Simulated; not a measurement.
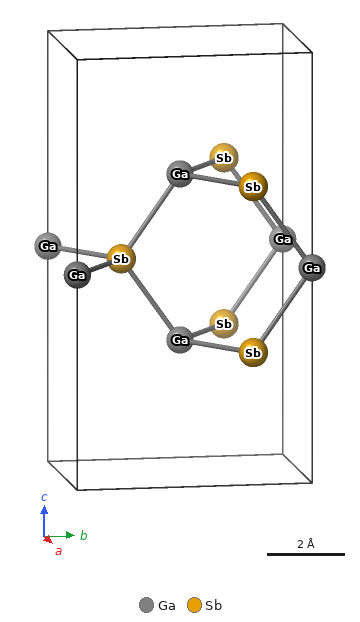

**Figure 1.** The starting structure (ball-and-stick view of the cell of the calculation, with the vacuum cut short, seen slightly off an axis).

## Geometry relaxation, with input and output: GaSb (part 1 of 2)

The run: geometry relaxation of GaSb (slab, 6 atoms in the cell). Method and program: DFT PBE, scalar-relativistic, plane waves, PAW, no spin polarisation.

The structure derives from an entry of the Crystallography Open Database.

The program's output:
```
Engine: dft, x86_64-unknown-linux-gnu
Pseudopotentials: kind: paw
Pseudopotential: Ga, paw, valence charge 13, recommended cutoff 420 eV (normal), Ga.paw
Pseudopotential: Sb, paw, valence charge 15, recommended cutoff 420 eV (normal), Sb.paw
Functional definition: PBE
  parameter kappa = 0.804
  parameter beta = 0.06672455060314922
  exchange = pbe_x(kappa = kappa, mu = beta*pi^2/3)
  correlation = pbe_c(beta = beta)
Crystal: 6 atoms, lattice volume = 529.504 Å³
Basis set: ecut = 420 eV, 10339 PW (Γ), exchange–correlation on 60×90×270 points (8 copies of the dense FFT grid, shifted against one another)
Bands: 51, of which v1, the nominal top of the filled ones, is band 42 counted from 1 (41 counted from 0)
Symmetry: 2 space group operations
k-points: 20 of 48 (time reversal used)
Non-local potential: Ga, projectors of the file, l = 0: 2, l = 1: 2, l = 2: 3, l = 3: 1
Non-local potential: Sb, projectors of the file, l = 0: 2, l = 1: 2, l = 2: 2, l = 3: 2
PAW form: soft (Blöchl's): semilocal exchange-correlation on the pseudo side does not see the compensation charge
PAW one-centre angular grid: Ga, 590 points (default); XC on 64 Gauss nodes
PAW one-centre angular grid: Sb, 590 points (default); XC on 64 Gauss nodes
Initial density: superposition of atomic densities (neutral atoms: chi_scale 0, normalization atom), corrected by the library's trained network
Initial wavefunctions: pseudopotential atomic-orbital guess
Functional: x = pbe(κ = 0.804, μ = 0.2195149727645171), c = pbe(β = 0.06672455060314922)
SCF iter   1: F=—  HF=-30800.839962 eV  |F-HF|=—  |Δ(HF+E_count)|=         —  Δρ=1.47e-3  dr2=2.25e-2  ethr=1.77e-3  p=0.000 e·Å  D=9.02e-14 V/Å  ΔV_dip=-0.00 eV  dr2_dipole=8.91e-8  V_vac-E_F(+/−)=4.60/4.60 eV  ⟨swp⟩=8.0  Hψ=4178  notcnv=0  defer=5
efield: sawtooth ramp at fractional position 0.9500 (placed from the atoms, in the widest stretch of the axis that holds none; the zero of the levels goes with the place), width 0.1000; the density the first Hamiltonian is built on has a dipole p = 0.000 e·Å; the dipole correction subtracts the counter field D = 9.02e-14 V/Å, which shifts the + side's vacuum level by -0.00 eV against the − side's; the planar-averaged density in the ramp window peaks in size at 5.2e-6 e/Å³
preconditioner: auto → LDOS  [metal: Δε(μ)=0.021 eV  Ē_g=13.082 eV  σ=0.100 eV  W_gap=0.12  n_scr=80 (ndim 8)  ℏωp=11.9 eV  f_vac=0.604  D(μ)=9.11/eV (n_scr^D=46)  β→1.0]
SCF iter   2: F=—  HF=-30800.838566 eV  |F-HF|=—  |Δ(HF+E_count)|=   1.40e-3  Δρ=1.06e-3  dr2=4.75e-3  ethr=2.68e-5  p=-0.000 e·Å  D=-5.65e-6 V/Å  ΔV_dip=0.00 eV  dr2_dipole=2.54e-8  V_vac-E_F(+/−)=4.59/4.59 eV  ⟨swp⟩=2.0  Hψ=2039  notcnv=0  defer=46
SCF iter   3: F=—  HF=-30800.837694 eV  |F-HF|=—  |Δ(HF+E_count)|=   8.72e-4  Δρ=4.91e-4  dr2=1.20e-3  ethr=5.65e-6  p=-0.000 e·Å  D=-2.85e-6 V/Å  ΔV_dip=0.00 eV  dr2_dipole=9.91e-9  V_vac-E_F(+/−)=4.60/4.60 eV  ⟨swp⟩=2.0  Hψ=1709  notcnv=0  defer=46
SCF iter   4: F=—  HF=-30800.837016 eV  |F-HF|=—  |Δ(HF+E_count)|=   6.78e-4  Δρ=1.48e-4  dr2=2.04e-4  ethr=1.43e-6  p=-0.000 e·Å  D=-1.61e-6 V/Å  ΔV_dip=0.00 eV  dr2_dipole=2.45e-9  V_vac-E_F(+/−)=4.61/4.61 eV  ⟨swp⟩=2.0  Hψ=1499  notcnv=0  defer=46
SCF iter   5: F=—  HF=-30800.837017 eV  |F-HF|=—  |Δ(HF+E_count)|=   9.25e-7  Δρ=6.46e-5  dr2=4.57e-5  ethr=2.43e-7  p=-0.000 e·Å  D=-7.53e-7 V/Å  ΔV_dip=0.00 eV  dr2_dipole=5.74e-10  V_vac-E_F(+/−)=4.61/4.61 eV  ⟨swp⟩=2.0  Hψ=1627  notcnv=0  defer=46
SCF iter   6: F=-30800.837012 eV  HF=-30800.837014 eV  |F-HF|=1.62e-6  |Δ(HF+E_count)|=   2.90e-6  Δρ=2.28e-5  dr2=4.53e-6  ethr=1.19e-8  p=-0.000 e·Å  D=-3.12e-7 V/Å  ΔV_dip=0.00 eV  dr2_dipole=1.20e-10  V_vac-E_F(+/−)=4.61/4.61 eV  ⟨swp⟩=19.3  Hψ=9874  notcnv=0
SCF 1 converged in 6 iterations: F = -30800.837012 eV  dr2 = 4.53e-6
  greatest PAW one-centre occupation: 0.995 electrons in one spin orbital (limit 2), on the Sb atom at site 3 (counted from 0), in its partial waves of l = 2
relax step   1: F+E_penalty+E_count = -30800.83701211 eV  Δ(F+E_penalty+E_count) = +0.000e0 eV  max|allowed force component| = 7.708e-1 eV/Å  Δτ_max = 0.0000 Å  (6 SCF iters, dr2 threshold 1.00e-5 eV, accepted)
Initial density: handed on by an earlier stage of this run
Initial wavefunctions: those handed on with the density
iter 1 solved again at ethr=2.11e-4 eV; its pass at ethr=3.10e-3 eV (dr2=1.77e-1 eV) is discarded
SCF iter   1: F=—  HF=-30801.611211 eV  |F-HF|=—  |Δ(HF+E_count)|=         —  Δρ=5.91e-3  dr2=1.77e-1  ethr=2.11e-4  p=-0.000 e·Å  D=-3.12e-7 V/Å  ΔV_dip=0.00 eV  dr2_dipole=1.18e-11  V_vac-E_F(+/−)=4.69/4.69 eV  ⟨swp⟩=1.0  Hψ=4076  notcnv=0  defer=47
efield: sawtooth ramp at fractional position 0.9500 (handed on by an earlier solve), width 0.1000; the density the first Hamiltonian is built on has a dipole p = -0.000 e·Å; the dipole correction subtracts the counter field D = -3.12e-7 V/Å, which shifts the + side's vacuum level by +0.00 eV against the − side's; the planar-averaged density in the ramp window peaks in size at 4.8e-6 e/Å³
preconditioner: auto → Resta (q_TF=auto, 2.007 Å⁻¹)  ε∞=1.8  [insulator: Δε(μ)=0.138 eV  Ē_g=13.114 eV  σ=0.100 eV  W_gap=0.67  n_scr=80 (ndim 8)  ℏωp=11.9 eV  f_vac=0.603  D(μ)=0.30/eV (n_scr^D=0)  ε∞_Penn≈1.8  vacuum switching on, ρ_ref=1.2e-2 e/Å³]
SCF iter   2: F=—  HF=-30801.574703 eV  |F-HF|=—  |Δ(HF+E_count)|=   3.65e-2  Δρ=2.56e-3  dr2=2.09e-2  ethr=2.11e-4  p=0.000 e·Å  D=7.52e-7 V/Å  ΔV_dip=-0.00 eV  dr2_dipole=1.01e-10  V_vac-E_F(+/−)=4.77/4.77 eV  ⟨swp⟩=2.0  Hψ=1246  notcnv=0  defer=47
preconditioner: auto → LDOS  [metal: Δε(μ)=0.052 eV  Ē_g=13.158 eV  σ=0.100 eV  W_gap=0.29  n_scr=80 (ndim 8)  ℏωp=11.9 eV  f_vac=0.604  D(μ)=0.53/eV (n_scr^D=2)  β→1.0]
SCF iter   3: F=—  HF=-30801.575064 eV  |F-HF|=—  |Δ(HF+E_count)|=   3.62e-4  Δρ=7.08e-4  dr2=5.32e-3  ethr=2.49e-5  p=-0.000 e·Å  D=-6.37e-8 V/Å  ΔV_dip=0.00 eV  dr2_dipole=2.97e-11  V_vac-E_F(+/−)=4.76/4.76 eV  ⟨swp⟩=2.0  Hψ=1510  notcnv=0  defer=48
SCF iter   4: F=—  HF=-30801.574006 eV  |F-HF|=—  |Δ(HF+E_count)|=   1.06e-3  Δρ=2.79e-4  dr2=5.81e-4  ethr=6.33e-6  p=0.000 e·Å  D=2.94e-7 V/Å  ΔV_dip=-0.00 eV  dr2_dipole=1.61e-11  V_vac-E_F(+/−)=4.76/4.76 eV  ⟨swp⟩=2.0  Hψ=1852  notcnv=0  defer=65
SCF iter   5: F=—  HF=-30801.573808 eV  |F-HF|=—  |Δ(HF+E_count)|=   1.98e-4  Δρ=6.18e-5  dr2=2.91e-5  ethr=6.92e-7  p=0.000 e·Å  D=2.59e-8 V/Å  ΔV_dip=-0.00 eV  dr2_dipole=1.69e-16  V_vac-E_F(+/−)=4.76/4.76 eV  ⟨swp⟩=2.0  Hψ=1495  notcnv=0  defer=65
SCF iter   6: F=-30801.573820 eV  HF=-30801.573819 eV  |F-HF|=1.06e-6  |Δ(HF+E_count)|=   1.06e-5  Δρ=2.39e-5  dr2=3.04e-6  ethr=3.46e-8  p=0.000 e·Å  D=3.57e-8 V/Å  ΔV_dip=-0.00 eV  dr2_dipole=6.31e-15  V_vac-E_F(+/−)=4.76/4.76 eV  ⟨swp⟩=19.8  Hψ=11044  notcnv=0
SCF 2 converged in 6 iterations: F = -30801.573820 eV  dr2 = 3.04e-6
  greatest PAW one-centre occupation: 0.996 electrons in one spin orbital (limit 2), on the Sb atom at site 1 (counted from 0), in its partial waves of l = 2
relax step   2: F+E_penalty+E_count = -30801.57381986 eV  Δ(F+E_penalty+E_count) = -7.368e-1 eV  max|allowed force component| = 7.274e-1 eV/Å  Δτ_max = 0.1949 Å  (6 SCF iters, dr2 threshold 3.71e-5 eV, accepted)
SCF iter   1: F=—  HF=-30801.887563 eV  |F-HF|=—  |Δ(HF+E_count)|=         —  Δρ=4.67e-3  dr2=5.95e-2  ethr=1.41e-3  p=0.000 e·Å  D=3.57e-8 V/Å  ΔV_dip=-0.00 eV  dr2_dipole=4.23e-12  V_vac-E_F(+/−)=4.56/4.56 eV  ⟨swp⟩=5.2  Hψ=2721  notcnv=0  defer=31
efield: sawtooth ramp at fractional position 0.9500 (handed on by an earlier solve), width 0.1000; the density the first Hamiltonian is built on has a dipole p = 0.000 e·Å; the dipole correction subtracts the counter field D = 3.57e-8 V/Å, which shifts the + side's vacuum level by -0.00 eV against the − side's; the planar-averaged density in the ramp window peaks in size at 2.8e-6 e/Å³
preconditioner: auto → Resta (q_TF=auto, 2.007 Å⁻¹)  ε∞=1.8  [insulator: Δε(μ)=0.256 eV  Ē_g=13.118 eV  σ=0.100 eV  W_gap=0.93  n_scr=80 (ndim 8)  ℏωp=11.9 eV  f_vac=0.608  D(μ)=0.10/eV (n_scr^D=0)  ε∞_Penn≈1.8  vacuum switching on, ρ_ref=1.2e-2 e/Å³]
SCF iter   2: F=—  HF=-30801.880283 eV  |F-HF|=—  |Δ(HF+E_count)|=   7.28e-3  Δρ=2.27e-3  dr2=1.48e-2  ethr=7.08e-5  p=0.000 e·Å  D=5.09e-7 V/Å  ΔV_dip=-0.00 eV  dr2_dipole=5.89e-11  V_vac-E_F(+/−)=4.49/4.49 eV  ⟨swp⟩=3.0  Hψ=1927  notcnv=0  defer=58
SCF iter   3: F=—  HF=-30801.880784 eV  |F-HF|=—  |Δ(HF+E_count)|=   5.02e-4  Δρ=7.63e-4  dr2=6.73e-3  ethr=1.77e-5  p=-0.000 e·Å  D=-2.32e-6 V/Å  ΔV_dip=0.00 eV  dr2_dipole=8.29e-10  V_vac-E_F(+/−)=4.56/4.56 eV  ⟨swp⟩=2.0  Hψ=1134  notcnv=0  defer=58
SCF iter   4: F=—  HF=-30801.880006 eV  |F-HF|=—  |Δ(HF+E_count)|=   7.79e-4  Δρ=1.40e-4  dr2=1.42e-4  ethr=8.01e-6  p=0.000 e·Å  D=4.28e-6 V/Å  ΔV_dip=-0.00 eV  dr2_dipole=3.23e-9  V_vac-E_F(+/−)=4.52/4.52 eV  ⟨swp⟩=2.0  Hψ=1120  notcnv=0  defer=61
SCF iter   5: F=-30801.880045 eV  HF=-30801.880066 eV  |F-HF|=2.05e-5  |Δ(HF+E_count)|=   5.99e-5  Δρ=6.59e-5  dr2=2.45e-5  ethr=3.94e-8  p=-0.000 e·Å  D=-1.68e-5 V/Å  ΔV_dip=0.00 eV  dr2_dipole=4.94e-8  V_vac-E_F(+/−)=4.52/4.52 eV  ⟨swp⟩=18.5  Hψ=10613  notcnv=0
SCF 3 converged in 5 iterations: F = -30801.880045 eV  dr2 = 2.45e-5
  greatest PAW one-centre occupation: 0.996 electrons in one spin orbital (limit 2), on the Sb atom at site 5 (counted from 0), in its partial waves of l = 2
relax step   3: F+E_penalty+E_count = -30801.88004538 eV  Δ(F+E_penalty+E_count) = -3.062e-1 eV  max|allowed force component| = 2.726e-1 eV/Å  Δτ_max = 0.1953 Å  (5 SCF iters, dr2 threshold 3.31e-5 eV, accepted)
SCF iter   1: F=—  HF=-30801.918217 eV  |F-HF|=—  |Δ(HF+E_count)|=         —  Δρ=2.48e-3  dr2=1.66e-2  ethr=1.71e-4  p=-0.000 e·Å  D=-1.68e-5 V/Å  ΔV_dip=0.00 eV  dr2_dipole=5.53e-8  V_vac-E_F(+/−)=4.56/4.56 eV  ⟨swp⟩=3.9  Hψ=2458  notcnv=0  defer=67
efield: sawtooth ramp at fractional position 0.9500 (handed on by an earlier solve), width 0.1000; the density the first Hamiltonian is built on has a dipole p = -0.000 e·Å; the dipole correction subtracts the counter field D = -1.68e-5 V/Å, which shifts the + side's vacuum level by +0.00 eV against the − side's; the planar-averaged density in the ramp window peaks in size at 5.8e-6 e/Å³
preconditioner: auto → LDOS  [insulator: Δε(μ)=0.145 eV  Ē_g=13.141 eV  σ=0.100 eV  W_gap=0.69  n_scr=80 (ndim 8)  ℏωp=11.9 eV  f_vac=0.614  D(μ)=0.37/eV (n_scr^D=2)  ε∞_Penn≈1.8  β→1.0]
SCF iter   2: F=—  HF=-30801.922064 eV  |F-HF|=—  |Δ(HF+E_count)|=   3.85e-3  Δρ=1.02e-3  dr2=2.08e-2  ethr=1.97e-5  p=0.000 e·Å  D=3.67e-5 V/Å  ΔV_dip=-0.00 eV  dr2_dipole=1.90e-7  V_vac-E_F(+/−)=4.48/4.48 eV  ⟨swp⟩=2.0  Hψ=2026  notcnv=0  defer=67
SCF iter   3: F=—  HF=-30801.917911 eV  |F-HF|=—  |Δ(HF+E_count)|=   4.15e-3  Δρ=3.76e-4  dr2=3.34e-3  ethr=1.97e-5  p=-0.000 e·Å  D=-1.56e-5 V/Å  ΔV_dip=0.00 eV  dr2_dipole=4.12e-8  V_vac-E_F(+/−)=4.58/4.58 eV  ⟨swp⟩=2.0  Hψ=1708  notcnv=0  defer=67
SCF iter   4: F=—  HF=-30801.917339 eV  |F-HF|=—  |Δ(HF+E_count)|=   5.72e-4  Δρ=9.82e-5  dr2=1.05e-4  ethr=3.97e-6  p=0.000 e·Å  D=1.87e-6 V/Å  ΔV_dip=-0.00 eV  dr2_dipole=2.33e-11  V_vac-E_F(+/−)=4.55/4.55 eV  ⟨swp⟩=2.0  Hψ=1103  notcnv=0  defer=67
SCF iter   5: F=-30801.917329 eV  HF=-30801.917331 eV  |F-HF|=1.51e-6  |Δ(HF+E_count)|=   7.95e-6  Δρ=2.58e-5  dr2=4.68e-6  ethr=1.24e-8  p=-0.000 e·Å  D=-1.15e-6 V/Å  ΔV_dip=0.00 eV  dr2_dipole=7.83e-10  V_vac-E_F(+/−)=4.55/4.55 eV  ⟨swp⟩=19.1  Hψ=10469  notcnv=0
SCF 4 converged in 5 iterations: F = -30801.917329 eV  dr2 = 4.68e-6
relax step   4: F+E_penalty+E_count = -30801.91732937 eV  Δ(F+E_penalty+E_count) = -3.728e-2 eV  max|allowed force component| = 1.967e-1 eV/Å  Δτ_max = 0.1158 Å  (5 SCF iters, dr2 threshold 1.04e-5 eV, accepted)
SCF iter   1: F=—  HF=-30801.921910 eV  |F-HF|=—  |Δ(HF+E_count)|=         —  Δρ=5.41e-4  dr2=1.26e-3  ethr=9.56e-6  p=-0.000 e·Å  D=-1.15e-6 V/Å  ΔV_dip=0.00 eV  dr2_dipole=4.70e-11  V_vac-E_F(+/−)=4.53/4.53 eV  ⟨swp⟩=3.0  Hψ=2536  notcnv=0  defer=68
efield: sawtooth ramp at fractional position 0.9500 (handed on by an earlier solve), width 0.1000; the density the first Hamiltonian is built on has a dipole p = -0.000 e·Å; the dipole correction subtracts the counter field D = -1.15e-6 V/Å, which shifts the + side's vacuum level by +0.00 eV against the − side's; the planar-averaged density in the ramp window peaks in size at 5.4e-6 e/Å³
preconditioner: auto → LDOS  [insulator: Δε(μ)=0.110 eV  Ē_g=13.144 eV  σ=0.100 eV  W_gap=0.56  n_scr=80 (ndim 8)  ℏωp=11.9 eV  f_vac=0.614  D(μ)=0.47/eV (n_scr^D=2)  ε∞_Penn≈1.8  β→1.0]
SCF iter   2: F=—  HF=-30801.921998 eV  |F-HF|=—  |Δ(HF+E_count)|=   8.82e-5  Δρ=2.48e-4  dr2=1.10e-3  ethr=1.50e-6  p=-0.000 e·Å  D=-3.46e-6 V/Å  ΔV_dip=0.00 eV  dr2_dipole=4.04e-10  V_vac-E_F(+/−)=4.52/4.52 eV  ⟨swp⟩=2.0  Hψ=2023  notcnv=0  defer=68
SCF iter   3: F=—  HF=-30801.921736 eV  |F-HF|=—  |Δ(HF+E_count)|=   2.62e-4  Δρ=8.87e-5  dr2=1.52e-4  ethr=1.31e-6  p=0.000 e·Å  D=2.41e-7 V/Å  ΔV_dip=-0.00 eV  dr2_dipole=3.59e-11  V_vac-E_F(+/−)=4.54/4.54 eV  ⟨swp⟩=2.0  Hψ=1695  notcnv=0  defer=68
iter 4 did not close the SCF: its close was put off until two iterations running show no level that it waits for move by more than its bar (scf_convergence_deferred on its scf_iter line)
SCF iter   4: F=-30801.921703 eV  HF=-30801.921706 eV  |F-HF|=3.71e-6  |Δ(HF+E_count)|=   2.97e-5  Δρ=2.07e-5  dr2=5.04e-6  ethr=6.47e-9  p=-0.000 e·Å  D=-5.77e-7 V/Å  ΔV_dip=0.00 eV  dr2_dipole=1.14e-13  V_vac-E_F(+/−)=4.53/4.53 eV  ⟨swp⟩=18.2  Hψ=10000  notcnv=0
SCF iter   5: F=-30801.921705 eV  HF=-30801.921705 eV  |F-HF|=7.93e-8  |Δ(HF+E_count)|=   9.87e-7  Δρ=4.71e-6  dr2=1.14e-7  ethr=6.00e-9  p=-0.000 e·Å  D=-7.56e-7 V/Å  ΔV_dip=0.00 eV  dr2_dipole=4.46e-14  V_vac-E_F(+/−)=4.53/4.53 eV  ⟨swp⟩=10.8  Hψ=8196  notcnv=0
SCF 5 converged in 5 iterations: F = -30801.921705 eV  dr2 = 1.14e-7
relax step   5: F+E_penalty+E_count = -30801.92170538 eV  Δ(F+E_penalty+E_count) = -4.376e-3 eV  max|allowed force component| = 2.123e-2 eV/Å  Δτ_max = 0.0221 Å  (5 SCF iters, dr2 threshold 5.44e-6 eV, accepted)
SCF iter   1: F=—  HF=-30801.921913 eV  |F-HF|=—  |Δ(HF+E_count)|=         —  Δρ=9.39e-5  dr2=3.57e-5  ethr=5.48e-7  p=-0.000 e·Å  D=-7.57e-7 V/Å  ΔV_dip=0.00 eV  dr2_dipole=6.91e-10  V_vac-E_F(+/−)=4.54/4.54 eV  ⟨swp⟩=3.2  Hψ=2442  notcnv=0  defer=53
efield: sawtooth ramp at fractional position 0.9500 (handed on by an earlier solve), width 0.1000; the density the first Hamiltonian is built on has a dipole p = -0.000 e·Å; the dipole correction subtracts the counter field D = -7.57e-7 V/Å, which shifts the + side's vacuum level by +0.00 eV against the − side's; the planar-averaged density in the ramp window peaks in size at 5.2e-6 e/Å³
preconditioner: auto → LDOS  [insulator: Δε(μ)=0.116 eV  Ē_g=13.139 eV  σ=0.100 eV  W_gap=0.58  n_scr=80 (ndim 8)  ℏωp=11.9 eV  f_vac=0.614  D(μ)=0.45/eV (n_scr^D=2)  ε∞_Penn≈1.8  β→1.0]
SCF iter   2: F=—  HF=-30801.921905 eV  |F-HF|=—  |Δ(HF+E_count)|=   7.77e-6  Δρ=4.07e-5  dr2=3.54e-5  ethr=4.24e-8  p=0.000 e·Å  D=6.59e-6 V/Å  ΔV_dip=-0.00 eV  dr2_dipole=3.86e-9  V_vac-E_F(+/−)=4.54/4.54 eV  ⟨swp⟩=2.0  Hψ=1923  notcnv=0  defer=53
SCF iter   3: F=—  HF=-30801.921897 eV  |F-HF|=—  |Δ(HF+E_count)|=   7.89e-6  Δρ=1.46e-5  dr2=3.63e-6  ethr=4.21e-8  p=-0.000 e·Å  D=-2.25e-6 V/Å  ΔV_dip=0.00 eV  dr2_dipole=7.09e-10  V_vac-E_F(+/−)=4.54/4.54 eV  ⟨swp⟩=2.0  Hψ=1694  notcnv=0  defer=53
SCF iter   4: F=—  HF=-30801.921897 eV  |F-HF|=—  |Δ(HF+E_count)|=   7.45e-7  Δρ=3.05e-6  dr2=1.18e-7  ethr=4.32e-9  p=0.000 e·Å  D=5.81e-7 V/Å  ΔV_dip=-0.00 eV  dr2_dipole=1.30e-11  V_vac-E_F(+/−)=4.54/4.54 eV  ⟨swp⟩=2.0  Hψ=1693  notcnv=0  defer=53
SCF iter   5: F=-30801.921897 eV  HF=-30801.921897 eV  |F-HF|=1.11e-9  |Δ(HF+E_count)|=  1.42e-10  Δρ=9.66e-7  dr2=1.09e-8  ethr=1.19e-10  p=0.000 e·Å  D=1.46e-7 V/Å  ΔV_dip=-0.00 eV  dr2_dipole=9.09e-12  V_vac-E_F(+/−)=4.54/4.54 eV  ⟨swp⟩=15.3  Hψ=7595  notcnv=0
SCF 6 converged in 5 iterations: F = -30801.921897 eV  dr2 = 1.09e-8
relax step   6: F+E_penalty+E_count = -30801.92189652 eV  Δ(F+E_penalty+E_count) = -1.911e-4 eV  max|allowed force component| = 5.327e-3 eV/Å  Δτ_max = 0.0041 Å  (5 SCF iters, accepted)
```

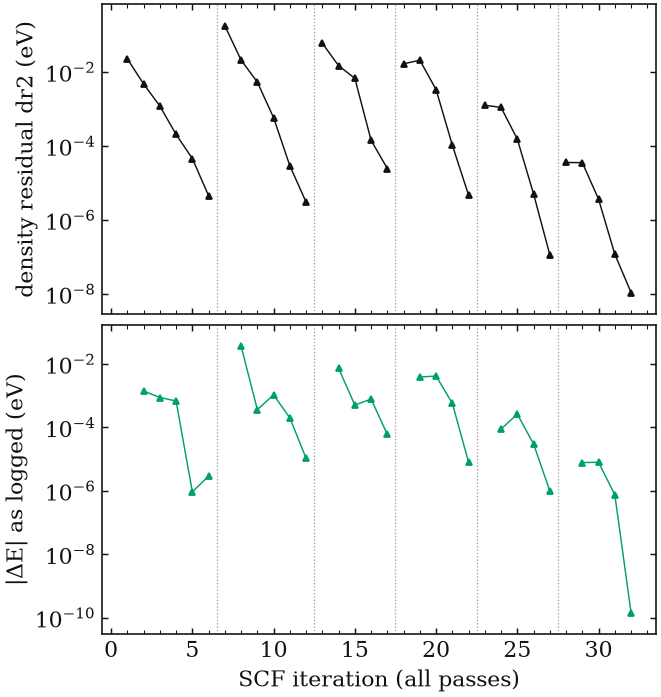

**Figure 2.** Convergence of the self-consistent field: density residual dr2 and size of the energy change against the SCF iteration. The dotted lines part the SCF passes of the relaxation: geometry steps, rejected trials and re-solves on a re-selected basis. The 6 passes take 5 to 6 iterations each, 32 in all.

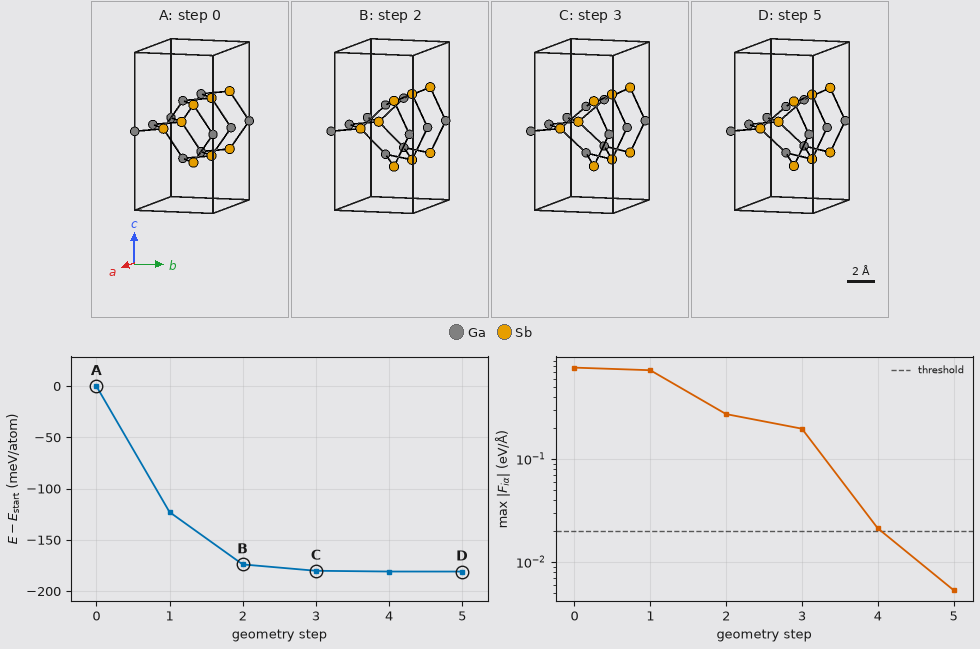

**Figure 3.** Frames of the relaxation (ball-and-stick view of the 2 × 1 repeat of the cell, with the vacuum cut short, seen slightly off an axis) above the curves, on which the letters mark them (the first geometry is step 0 here and step 1 in the log).

The PBE relaxation behind this (6 atoms in its input) took 5.6 min (wall time) on one thread of Intel Xeon Platinum 8259CL (Skylake/Cascade Lake), with a peak memory of 0.84 GiB. Launch command: `dft run input.yaml --threads 1 --pin off --max-ram 2560MiB --backend cpu --events-out ev --progress --plain --runs-dir out`. The host was shared, and the program was a development build.
